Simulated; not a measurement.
# The hydrogen on a lattice site H_O in SiBi2O5 (Cmc2_1) at charge 0, part 2 of 2

Aim: the structure, spin and electronic states of H_O in SiBi2O5 (Cmc2_1) with charge 0. The model is a cell of 64 host atoms with 1 O taken out and 1 H put in.

Plane-wave PAW DFT, PBEsol; relaxation and single points of a defect supercell.

So far: The starting structure; Relaxing the atoms, PBEsol.

## (2) Relaxing the atoms, PBEsol (continued)

Level of this step: plane-wave PAW DFT, PBEsol; relaxation of all atoms of a defect supercell.

Relaxation path:

```csv
step,energy less that of the first step (eV),largest force component (eV/Å)
1,0.0000,4.9521
2,-1.9418,2.3392
3,-2.5866,1.4215
4,-2.8866,0.3473
5,-2.8145,0.4649
6,-3.0013,0.0975
7,-3.0055,0.0968
8,-3.0125,0.0620
9,-3.0147,0.0370
10,-3.0162,0.0228
11,-3.0162,0.0263
12,-3.0167,0.0109
```

Relaxation step 5 was tried and not accepted.

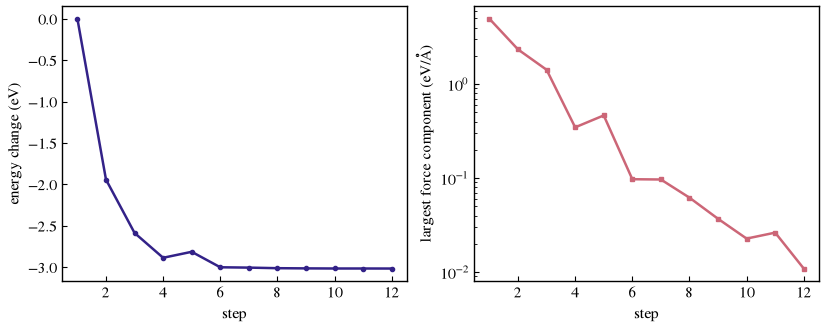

Energy and largest force along the relaxation.

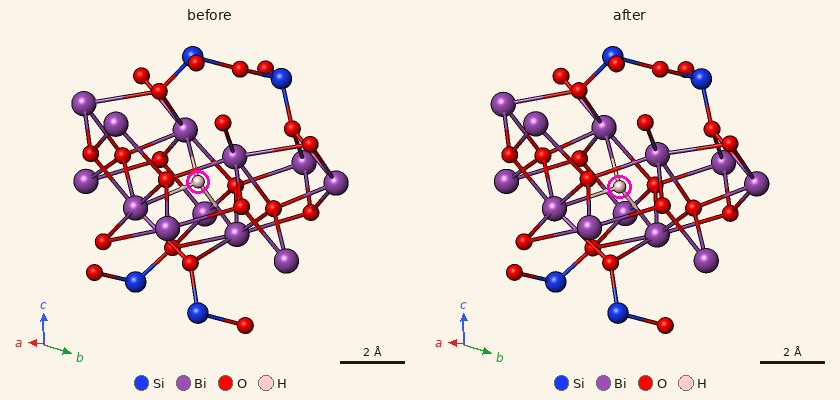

Before and after: the atoms that start within 5 Å of the centre. H23, which moves most, is ringed if it is among them.

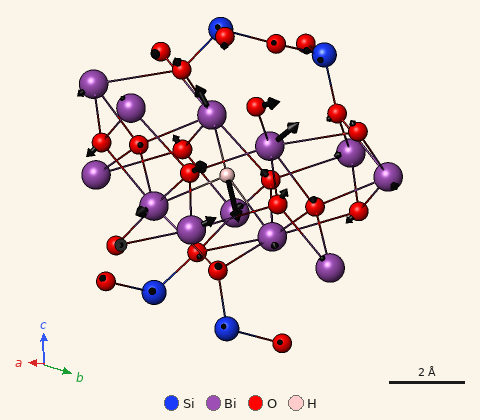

Displacements in the relaxation from the typed sites near the centre, exaggerated, the mean shift taken out; the longest in the cell stands for 0.18 Å.

The atoms that moved most (Å, from the sites as typed, ahead of the random displacement, the mean shift of all atoms taken out):

```csv
atom,dx,dy,dz,length
H23,-0.146,0.048,0.096,0.181
Bi53,0.094,0.081,-0.037,0.130
Bi19,0.059,-0.080,0.026,0.103
O57,0.031,0.004,0.088,0.094
O44,0.000,-0.015,0.084,0.085
O64,0.029,0.039,0.057,0.075
Bi36,-0.027,-0.011,-0.059,0.066
Bi35,0.000,0.054,-0.033,0.063
```

The largest force component ends at 0.0109 eV/Å, within the tolerance of 0.02 eV/Å. The energy fell by 3.02 eV, counted from the randomly displaced start.

Neighbours of H23 at the end:

```csv
atom,distance (Å)
Bi22,2.021
Bi36,2.325
Bi19,2.472
O25,2.542
O57,2.678
O63,2.695
O26,2.698
Bi53,2.716
```

## (3) Levels and charges at this geometry

This run also reports how far each state near the gap is spread, and the spin density at the nuclei.

q0_M1.point/input.yaml reads:

```yaml
crystal:
  checkpoint: "../q0_M1.relax.run"
  host: checkpoint
basis:
  ecutwfc: 420
  xc_grid: 2
hamiltonian:
  xc: pbesol
kpoints:
  mp_grid: { grid: [1, 1, 1], shift: [0.25, 0.25, 0.25] }
magnetization:
  spin_polarized: true
  initial_magnetization: 1
  spin_locking: { lock_magnetization: hard }
scf:
  occupations: { method: fixed }
  max_iter: 100
output:
  forces: true
  eigenvalues: true
  charged_corrections:
    epsilon: [4.57, 5.22, 5.26]
    static_epsilon: [17.71, 36.94, 38.67]
    defect_position: [0.492498, 0.619727, 0.500303]
  eigenstates: { localisation: true }
  populations: true
  efg: {}
  band_densities: [{ bands: [v1, v1] }, { bands: [c1, c1] }]
  write_density: true
  write_potential: true
  volumetric_format: npy
  elf: true
checkpoint:
  read: "../q0_M1.relax.run"
  write: "../q0_M1.point.run"
  compress: false
  write_wavefunctions: false
  write_every: 100000
```

Command:

```
> dft run input.yaml --threads 4 --pin off --max-ram 6594MiB --backend cpu --events-out ev --progress --plain --runs-dir out
```

Numbers of over 12 decimals in the logs are rounded to 6 here.

What it wrote:

```text
[...]
crystal.checkpoint: the structure is that of <dir>, a `relax` run, at its step 12: its result, under pbesol at a charge of 0 e; 64 atoms read, 0 with a starting moment; crystal.structure_sha256 for this input is
Bi: output.efg is read without spin–orbit coupling, which moves field gradients at and beside such atoms by some per cent and up to a factor of two; PAW files take it under magnetization.noncollinear and magnetization.spin_orbit
[...]
Crystal: 64 atoms, lattice volume = 885.907 Å³
Basis set: ecut = 420 eV, 17341 PW (Γ), exchange–correlation on 144×150×108 points (8 copies of the dense FFT grid, shifted against one another)
Bands: 318, of which v1, the nominal top of the filled ones, is band 254 counted from 1 (253 counted from 0)
Symmetry: 1 space group operations
[...]
k-points: 1
[...]
Stability of the state it starts from, as read at its close in the collinear treatment: not read negative (Ritz values of 1 − χ₀K, real part plus size of imaginary part, from 1.1 to 1.4, by its mixing steps under no symmetry); [...]
Starting moments: Σ|m| = 1 μB on 64 of 64 sites; this step starts from the density that it was given
[...]
SCF iter   1: F=—  HF=-222749.892592 eV  |F-HF|=—  |Δ(HF+E_count)|=         —  Δρ=1.73e-6 (↑1.73e-6 ↓1.73e-6)  dr2=8.80e-8  dr2_m=3.93e-10  M=1.000 μB ∫|m|=1.066 μB  β_m=0.30  ethr=5.49e-11  ⟨swp⟩=3.5  Hψ=1553  notcnv=0
[...]
SCF iter   2: F=-222749.892592 eV  HF=-222749.892592 eV  |F-HF|=1.59e-8  |Δ(HF+E_count)|=  5.82e-10  Δρ=9.40e-7 (↑9.40e-7 ↓9.29e-7)  dr2=2.44e-8  dr2_m=2.21e-10  M=1.000 μB ∫|m|=1.066 μB  ethr=1.74e-11  ⟨swp⟩=7.0  Hψ=3258  notcnv=0
SCF 1 converged in 2 iterations: F = -222749.892592 eV  dr2 = 2.44e-8
[...]
SCF converged after 2 iterations
[...]
Magnetization: 1.0000 μB (254.0000 up, 253.0000 down)
Absolute magnetization: 1.0680 μB (∫|ρ↑−ρ↓|, with the PAW one-centre terms)
[...]
Per-site moments (μB) at R_I (Å): [(8.443602830115416e-5, 0.666347), (0.000521518, 0.665417), (0.00636911, 0.905051), [... 61 left out ...]
Free energy (F): -222749.892592 eV
[...]
Internal energy: -222749.892592 eV  (E = F + TS)
E sigma→0 (E₀):  -222749.892592 eV
Fermi energy:    11.438629 (↑ 11.438629, ↓ 8.213681) eV
[...]
--- Forces (eV/Å), atoms counted from 1 ---
  atom   1  Si     0.00086600    -0.00226486     0.00057736
  atom   2  Si    -0.01096872     0.00703464     0.00358978
  [... 7 atoms left out ...]
  atom  10  O     -0.00555910    -0.00610815    -0.00685125
  [... 8 atoms left out ...]
  atom  19  Bi     0.00074003     0.00771054    -0.00187870
  [... 2 atoms left out ...]
  atom  22  Bi    -0.00096004    -0.00157942    -0.00232659
  atom  23  H     -0.00062786     0.00018647     0.00140413
  [... 1 atom left out ...]
  atom  25  O     -0.00188727     0.00115729    -0.00225991
  atom  26  O      0.00433198    -0.00274398    -0.00223195
  [... 9 atoms left out ...]
  atom  36  Bi     0.00603382     0.00416984     0.00333793
  [... 16 atoms left out ...]
  atom  53  Bi    -0.00311420     0.00163730     0.00107915
  [... 3 atoms left out ...]
  atom  57  O      0.00062789    -0.00188538     0.00247145
  [... 5 atoms left out ...]
  atom  63  O     -0.00444121     0.00229219     0.00040339
  [... 1 atom left out ...]
  max |Σ_I F_I| component: 3.33e-5 eV/Å
--- PAW observables at the nuclei: V_zz in 10²¹ V/m², potentials from the cell's mean, atoms counted from 1 ---
  [... 18 lines on atoms farther from the defect left out ...]
  atom  10  O  V_zz =    -3.198285   η = 0.9595   by run symmetry: allowed
            electrostatic potential = -626.013224 V   contact ρ = 2146.062339 e/Å³   contact ρ_s (e/Å³): all electrons +0.510532, valence +0.523045
  [... 16 lines on atoms farther from the defect left out ...]
  atom  19  Bi V_zz =   -36.952976   η = 0.4583   by run symmetry: allowed
[...]
atom  22  Bi V_zz =   -65.869134   η = 0.1468   by run symmetry: allowed
[...]
atom  23  H  V_zz =    +0.305040   η = 0.4729   by run symmetry: allowed
[...]
atom  25  O  V_zz =    -3.012341   η = 0.9784   by run symmetry: allowed
[...]
atom  26  O  V_zz =    +2.981824   η = 0.9142   by run symmetry: allowed
[...]
atom  36  Bi V_zz =   -38.782460   η = 0.0281   by run symmetry: allowed
[...]
atom  53  Bi V_zz =   -36.452705   η = 0.3495   by run symmetry: allowed
[...]
atom  57  O  V_zz =    +4.285164   η = 0.7352   by run symmetry: allowed
[...]
atom  63  O  V_zz =    +4.702272   η = 0.6667   by run symmetry: allowed
[...]
--- Band table (eV) ---
[...]
--- Löwdin populations: 64 sites ---
  site symbol       q [e]    m [muB]
     0     Si      2.4142     0.0015
     1     Si      2.4095     0.0040
  [... 7 atoms left out ...]
     9      O      6.7719     0.0206
  [... 8 atoms left out ...]
    18     Bi     13.6937     0.1629
  [... 2 atoms left out ...]
    21     Bi     13.7743     0.1478
    22      H      1.2050    -0.0018
  [... 1 atom left out ...]
    24      O      6.7699    -0.0022
    25      O      6.7724     0.0129
  [... 9 atoms left out ...]
    35     Bi     13.6326     0.0475
  [... 16 atoms left out ...]
    52     Bi     13.6052     0.0463
  [... 3 atoms left out ...]
    56      O      6.7769     0.0026
  [... 5 atoms left out ...]
    62      O      6.8368    -0.0001
  [... 1 atom left out ...]
  spilling = 0.007050 (of n_electrons = 507.000000)
--- Band densities, each state counted as filled ---
  window                                       electrons  max residual (eV)  cut levels
  bands: [v1, v1]                    1.000000 + 1.000000             2.7e-5           0
  bands: [c1, c1]                    1.000000 + 1.000000             5.4e-5           0
```

Run time: 18 s. Hardware: 4 threads of Intel Xeon 6975P-C (Granite Rapids), shared host; peak memory 2.8 GiB.

States next to the filling edge at the first k-point, on the run's own zero (eigenstates.tsv). The participation number counts the atoms that a state is spread over, of 64; bands count from 0.

```csv
spin,band,energy (eV),occupation,participation,largest share on,share
down,247,7.990,1.00,36.2,O25,0.05
down,248,8.036,1.00,39.4,O15,0.06
down,249,8.084,1.00,36.7,H23,0.06
down,250,8.127,1.00,34.4,O42,0.06
down,251,8.155,1.00,35.9,O9,0.06
down,252,8.214,1.00,42.8,O7,0.04
down,253,11.543,0.00,44.2,Bi19,0.06
down,254,11.771,0.00,19.3,Bi22,0.14
down,255,11.998,0.00,23.9,Bi19,0.11
down,256,12.286,0.00,33.3,Bi53,0.07
down,257,12.489,0.00,44.6,Bi37,0.04
up,248,8.025,1.00,39.4,O15,0.06
up,249,8.066,1.00,38.3,O63,0.05
up,250,8.115,1.00,33.9,O42,0.06
up,251,8.145,1.00,35.6,O9,0.06
up,252,8.202,1.00,42.3,O39,0.04
up,253,11.439,1.00,33.0,Bi19,0.09
up,254,11.672,0.00,23.4,Bi22,0.12
up,255,11.928,0.00,22.4,Bi36,0.12
up,256,12.221,0.00,31.5,Bi53,0.08
up,257,12.455,0.00,44.2,Bi21,0.04
up,258,12.492,0.00,44.0,Bi35,0.05
```

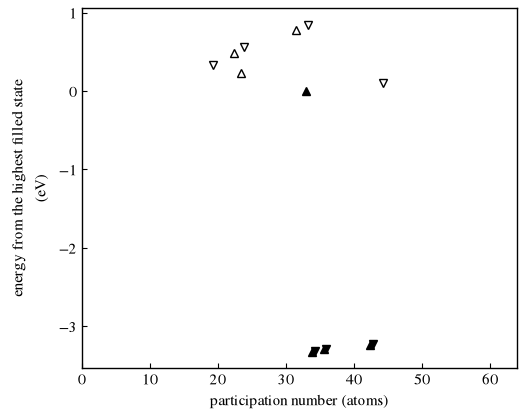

States next to the filling edge at the first k-point: energy against spread. Filled marks are occupied, open marks empty; triangles up and down are the spins.

Under PBEsol at one point at (¼, ¼, ¼), the highest filled state is spin up, spread over 33 of 64 atoms, and the lowest empty one, 0.10 eV above it, is spin down, spread over 44 of 64 atoms.

Valence electrons by atom (Löwdin), nearest atoms first, with the excess over far atoms of the same element, which can also hold differences between inequivalent host sites (the log counts sites from 0):

```csv
atom,distance from the centre (Å),electrons,excess
H23,0.19,1.205,-
Bi22,2.20,13.774,0.189
Bi36,2.31,13.633,0.047
Bi19,2.40,13.694,0.108
O57,2.57,6.777,-0.025
Bi53,2.61,13.605,0.020
O25,2.64,6.770,-0.032
O10,2.72,6.772,-0.030
```

The atoms' spheres hold 0.25 of the 1 μB, none over 0.03 μB.

Contact couplings A = (2/3) μ0 ge μB gN μN ρs / (2S h), for each element's most abundant magnetic isotope:

```csv
atom,isotope,distance from the centre (Å),contact spin density (e/Å³),A (MHz)
Bi54,209Bi,4.47,3.29,356.6
Bi20,209Bi,5.95,3.26,352.7
Bi5,209Bi,5.70,3.19,345.4
Bi35,209Bi,5.93,2.77,299.9
Bi51,209Bi,4.55,2.64,285.6
Bi38,209Bi,6.02,2.42,262.0
Bi21,209Bi,4.37,2.41,261.5
Bi3,209Bi,4.39,2.18,236.1
Bi52,209Bi,4.72,2.14,232.3
Bi22,209Bi,2.20,2.00,216.9
```

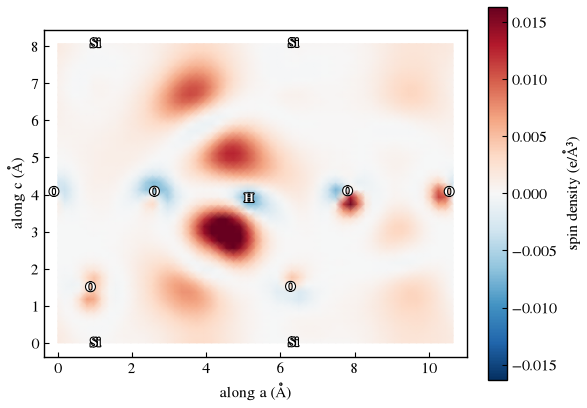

Spin density in the ac plane at fractional y = 0.621, through the centre, with atoms of Si and H and O within 0.45 Å of it.

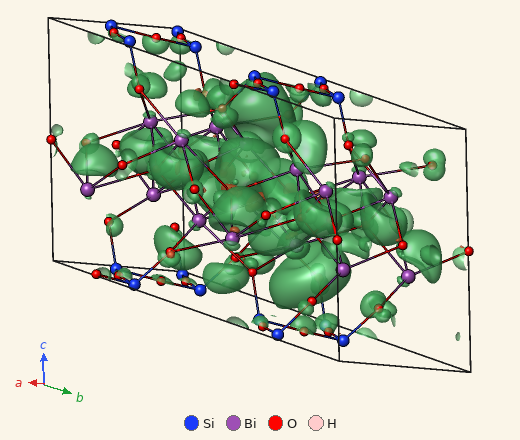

Surfaces of spin density = ±0.0031 e/Å³, which hold about 50 % of the integral of its size. The two colours are the two signs.

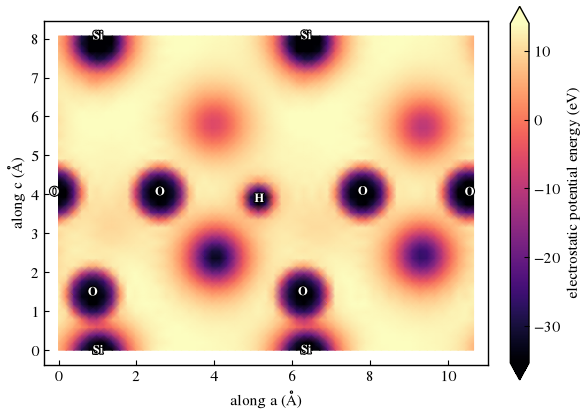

Electrostatic potential energy in the ac plane at fractional y = 0.621, through the centre, with atoms of Si and H and O within 0.45 Å of it. With pseudopotentials it is smooth inside the atoms' cores, unlike the true potential.

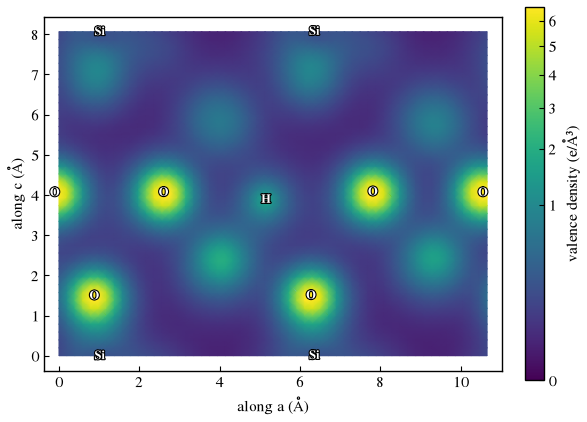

Valence density in the ac plane at fractional y = 0.621, through the centre, with atoms of Si and H and O within 0.45 Å of it. It is the smooth field of the valence electrons, not physical close to the nuclei. The colour scale is stretched toward low values.

From the caveats of place-levels on the PBEsol run of this state at one point at (¼, ¼, ¼), each cut to its opening words:

- charge 0 (1 μB): a band-filling correction moves a carrier to the host's band edge, which changes its energy by -0.242 eV
- charge 0 (1 μB): its displacements don't fall off away from the defect: farther atoms stand 0.033 Å off the host's places

## (4) Summary of results

| Quantity | Value |
| --- | --- |
| charge | 0 |
| total moment | 1.00 μB, locked in the input |
| energy gained in the first finished relaxation of this state as set up | 3.02 eV, from the randomly displaced start |
| largest displacement from the ideal sites | 0.18 Å |
| neighbours of H23 | Bi 2.02, Bi 2.32, Bi 2.47, O 2.54, O 2.68, O 2.69, O 2.70, Bi 2.72 Å |
| move of H23 off its site | 0.18 Å |
| highest filled state at the first k-point | spin up, spread over 33 of 64 atoms |
| lowest empty state at the first k-point | 0.10 eV above it, spin down, spread over 44 of 64 atoms |

What this shows: At charge 0 the cell relaxes by 3.02 eV from its start (a figure that depends in part on that start) in its first finished relaxation; after the last one (PBEsol) atoms stand up to 0.18 Å from the ideal sites; at the first k-point the highest filled state is spread over 33 of 64 atoms and the lowest empty one lies 0.10 eV above it. place-levels (PBEsol) holds charge 0 at 1 μB, and puts (+1/0) at 2.78 eV (with band filling) and (0/−1) at 2.83 eV (with band filling) above the valence top, with a gap of 2.71 eV. The energy fell by 3.017 eV from the randomly displaced start; against the sites as typed, H23 ends farthest off, by 0.18 Å, once the mean shift is taken out. Under PBEsol at one point at (¼, ¼, ¼), the place-levels run that reads this state adds a band-filling term of -0.24 eV, which it does where it finds carriers beyond a band edge of the host. Under PBEsol the spin or a carrier reads as spread out; as far as it is, those hyperfine couplings shrink as the cell grows and aren't those of a centre alone. Keep in mind: one k-point off the zone centre stands for the whole zone; the images are only 8.1 Å apart; PBEsol makes the gap too small and tends to spread out bound carriers; spin–orbit coupling, which can matter with heavy atoms, is left out.

[Logs are printed without paths, hosts, clocks, repeated set-up lines and the standing remarks that a program may print on its own settings, such as how far it seeks lower states.]

[Hosts, paths, dates, database ids (printed as entryN), source tags and the programs' standing remarks are cut or masked in the printed files.]

[A defect's name tells the site on which it was built; relaxed atoms can leave that site.]

[For some hosts the program warned that the k-mesh of the response run may be too coarse for force constants and the static dielectric constant; such warnings are not shown here.]
